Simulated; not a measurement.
# Band gap of InSe (layers cut from the bulk crystal) from density functionals to GW, part 2 of 2

Aim: the gap of InSe (layers cut from the bulk crystal) at several levels of theory on one structure, with the time that each takes.

Density functionals, hybrids and G0W0, plane waves, PAW. Known limits of the many-body steps: not at the basis limit; coarse mesh for a sheet; no spin-orbit coupling.

So far. Step 5 (HSE06 on the 6×6×1 mesh): The gap stands +0.78 eV against PBE. Step 6 (PBE0 on the 6×6×1 mesh): The gap stands +1.43 eV against PBE.

In doubt: masses and optical values from hybrid runs of this build are listed as unsure (step 8), which bears on the screening that GW takes from such a start.

## (7) G0W0@PBE, 6×6×1 mesh, 776 empty bands, screening to 80 eV

G0W0 replaces the xc potential by the self-energy, built once from these orbitals. Only a window of levels is corrected, while the sums run over the empty bands that the input names.

This step: G0W0 on PBE, plane waves, PAW.

input.yaml reads:

```yaml
crystal:
  lattice:
    - [4.0283038166, 0.0, 0.0]
    - [-2.0141519083, 3.4886134394, 0.0]
    - [0.0, 0.0, 34.0]
  atoms:
    - { symbol: Se, position: [0.3333333333, 0.6666666667, 0.4208363843] }
    - { symbol: In, position: [0.6666666667, 0.3333333333, 0.4589065086] }
    - { symbol: In, position: [0.6666666667, 0.3333333333, 0.5410934914] }
    - { symbol: Se, position: [0.3333333333, 0.6666666667, 0.5791636157] }
  periodic: [true, true, false]
kpoints:
  mp_grid: { grid: [6, 6, 1] }
hamiltonian:
  xc: pbe
  pseudopotentials: { kind: paw, paw: { folder: "./paw" } }
scf:
  occupations: { method: fixed }
  convergence: { dr2_threshold: 1.0e-10 }
gw:
  n_empty_bands: 776
  ecut_chi: 80.0
  qp_bands: [v2, c2]
  qp_kpoints: band_edges
  screening: { model: contour_deformation }
```

The run is started by

```console
dft run input.yaml --threads 3 --pin off --max-ram 92160MiB --backend cuda --events-out ev --progress --plain --runs-dir out --devices 1 --max-vram 13GiB
```

Numbers of over 12 decimals in the logs are rounded to 6 here.

What it wrote:

```text
GPUs: using 1 of 1 available (devices: 1).
[...]
GPU FFT provider: cuFFT
GPU libraries: cuBLAS 13.8.2, cuFFT 12.4.0, cuSOLVER 12.3.4
Crystal: 4 atoms, lattice volume = 477.809 Å³
Basis set: ecut = 420 eV, 9353 PW (Γ)
Bands: 35, of which v1, the nominal top of the filled ones, is band 29 counted from 1 (28 counted from 0)
Symmetry: 12 space group operations
[...]
k-points: 7 of 36 (time reversal used)
[...]
1    31     -2.4829    -7.4189    -3.6081   -11.5023  0.7685    -2.0013    -2.0076  root
[...]
6    28     -7.2468   -16.8304     2.1565   -13.9286  0.7078    -8.0163    -7.9921  root
     6    29     -7.0580   -14.8617     1.2744   -12.7882  0.7465    -7.8762    -7.8571  root
     6    30     -3.4144    -6.9349    -3.0815   -10.3081  0.7731    -3.1209    -3.1227  root
     6    31     -2.8805   -10.4005    -3.5382   -14.5839  0.7587    -2.2248    -2.2354  root
[key lines of the parts left out:]
SCF converged after 11 iterations
Free energy (F): -22136.077138 eV
Fermi energy:    -5.989989 eV
```

Wall time 53 s (1 × NVIDIA H100 80GB HBM3 (shared by 6 runs) with 3 threads of AMD EPYC 7R13 (Zen 3), shared host); peak memory 2.9 GiB.

This step gave:

| Item | Value |
| --- | --- |
| bands summed | 805 |
| plane waves in the screening matrix | 727 |
| G0W0 gap on the mesh | 2.831 eV |
| k of the valence top | 0, 0.1667, 0 |
| k of the conduction bottom | 0, 0, 0 |
| starting gap on the mesh | 1.625 eV |
| least direct G0W0 gap on the computed points | 2.899 eV |

The gap on the mesh goes from 1.62 eV to 2.83 eV, a correction of +1.21 eV. Between the two edge states, bare exchange in place of the xc potential would open the gap by 5.31 eV, and correlation takes back 4.10 eV.

## (8) G0W0@HSE06, 6×6×1 mesh, 360 empty bands, screening to 48 eV

The same correction from a different start measures what one shot leaves open. Bands and cutoff are not those of the step before, so part of the change comes from them.

This step: G0W0 on HSE06, plane waves, PAW.

Edit input.yaml of step 7 so:

```diff
@@ -14,3 +14,3 @@
 hamiltonian:
-  xc: pbe
+  xc: hse06
   pseudopotentials: { kind: paw, paw: { folder: "./paw" } }
@@ -18,6 +18,5 @@
   occupations: { method: fixed }
-  convergence: { dr2_threshold: 1.0e-10 }
 gw:
-  n_empty_bands: 776
-  ecut_chi: 80.0
+  n_empty_bands: 360
+  ecut_chi: 48.0
   qp_bands: [v2, c2]
```

What it wrote:

```text
GPUs: using 1 of 1 available (devices: 1).
[...]
GPU FFT provider: cuFFT
GPU libraries: cuBLAS 13.8.2, cuFFT 12.4.0, cuSOLVER 12.3.4
Crystal: 4 atoms, lattice volume = 477.809 Å³
Basis set: ecut = 420 eV, 9353 PW (Γ)
Bands: 35, of which v1, the nominal top of the filled ones, is band 29 counted from 1 (28 counted from 0)
Symmetry: 12 space group operations
[...]
k-points: 7 of 36 (time reversal used)
[...]
1    30     -3.1788   -10.1501    -2.8334   -13.7234  0.7990    -2.4305    -2.4389  root
     1    31     -2.2315    -7.0431    -3.2407   -10.8269  0.8034    -1.6836    -1.6884  root
[...]
6    28     -7.9831   -16.8353     2.0784   -14.5680  0.7532    -8.1728    -8.1719  root
     6    29     -7.6704   -14.8418     1.3046   -13.2124  0.7843    -7.9970    -7.9952  root
     6    30     -3.3624    -6.5906    -2.8326    -9.8338  0.8062    -2.9494    -2.9519  root
     6    31     -2.5403    -9.9832    -3.1129   -13.8775  0.7960    -1.7485    -1.7589  root
[key lines of the parts left out:]
Free energy (F): -22147.097382 eV
Fermi energy:    -6.540153 eV
```

Run time: 96 s. Hardware: 1 × NVIDIA H100 80GB HBM3 (shared by 6 runs) with 3 threads; peak memory 2.5 GiB.

This step gave:

```
bands summed                                 : 389
plane waves in the screening matrix          : 351
G0W0 gap on the mesh                         : 3.308 eV
k of the valence top                         : 0, 0.1667, 0
k of the conduction bottom                   : 0, 0, 0
starting gap on the mesh                     : 2.405 eV
least direct G0W0 gap on the computed points : 3.381 eV
```

Against the run with 6×6×1 mesh, 776 empty bands, screening to 80 eV on PBE, the gap moves by +0.48 eV, while the start moved by +0.78 eV.

## (9) Gap and cost by level

Times are wall times on 1 × NVIDIA H100 80GB HBM3 (shared by 6 runs) with 3 threads of AMD EPYC 7R13 (Zen 3), shared host, good to a factor of about two. G0W0 rows are gaps on the mesh, lowered by the amount that the mesh misses the start's edges, a rough step that assumes the same correction there, and left as they are where G0W0 moved an edge. Each GW time includes its own self-consistent start, and the row with a band path holds that path's cost.

```tsv
level	mesh	empty bands, cutoff	gap (eV)	least direct gap (eV)	time
PBE	6×6×1	-	1.62	1.69	25 s
PBE+SOC	6×6×1	-	1.60	1.63	23 s
r2SCAN	6×6×1	-	2.05	2.10	18 s
HSE06	6×6×1	-	2.40	2.46	59 s
PBE0	6×6×1	-	3.05	3.12	44 s
G0W0@PBE	6×6×1	776, 80 eV	2.83	-	53 s
G0W0@HSE06	6×6×1	360, 48 eV	3.31	-	96 s
```

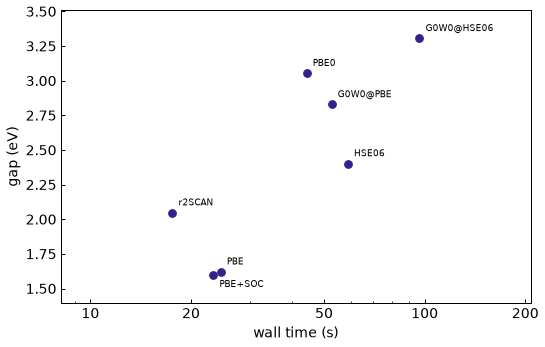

Gap against wall time for each level.

## (10) Results

| Property | Result |
| --- | --- |
| PBE | 1.62 eV |
| PBE+SOC | 1.60 eV |
| r2SCAN | 2.05 eV |
| HSE06 | 2.40 eV |
| PBE0 | 3.05 eV |
| G0W0@PBE | 2.83 eV (805 bands) |
| G0W0@HSE06 | 3.31 eV (389 bands) |
| how G0W0 is read | gap on the mesh, lowered by the amount that the mesh misses the start's edges, a rough step that assumes the same correction there |
| known limits | not at the basis limit; coarse mesh for a sheet; no spin-orbit coupling |

The lowest rung within 0.25 eV of G0W0@PBE is PBE0 (3.05 eV), though that yardstick moves with the start of G0W0. Of the functionals, PBE0 lies nearest G0W0@PBE (+0.23 eV). The G0W0 values span 0.48 eV over their starting points, which themselves span 0.78 eV; the highest and lowest are at different counts of bands, so the spread is not like for like. PBE0 lies 0.65 eV above HSE06, from the long-range exchange that HSE06 screens away. Spin-orbit coupling changes the PBE gap by −0.02 eV; only rows marked SOC hold it. The G0W0 rows differ in bands and cutoff, so their differences hold a basis part of either sign. Bands and cutoff are finite, so the gap is not at the basis limit. The miss can reach some tenths of an eV and take either sign; the mesh is an error of its own. The mesh in the plane is coarse for a sheet; gap and any exciton binding can still move on denser ones.

[Paths, hosts, dates, memory and timing lines, banners, echoed tables and standing remarks are left out of the program output.]

[Logs are printed without paths, hosts, clocks, repeated set-up lines and the standing remarks that a program may print on its own settings, such as how far it seeks lower states.]

[Runs of the session that timed out or met a known fault of the program may be left out.]

[Cells called generated may have been cut or substituted from an entry of the Crystallography Open Database or the Materials Project.]

[Hosts, paths, dates, database ids (printed as entryN), source tags and the programs' standing remarks are cut or masked in the printed files.]
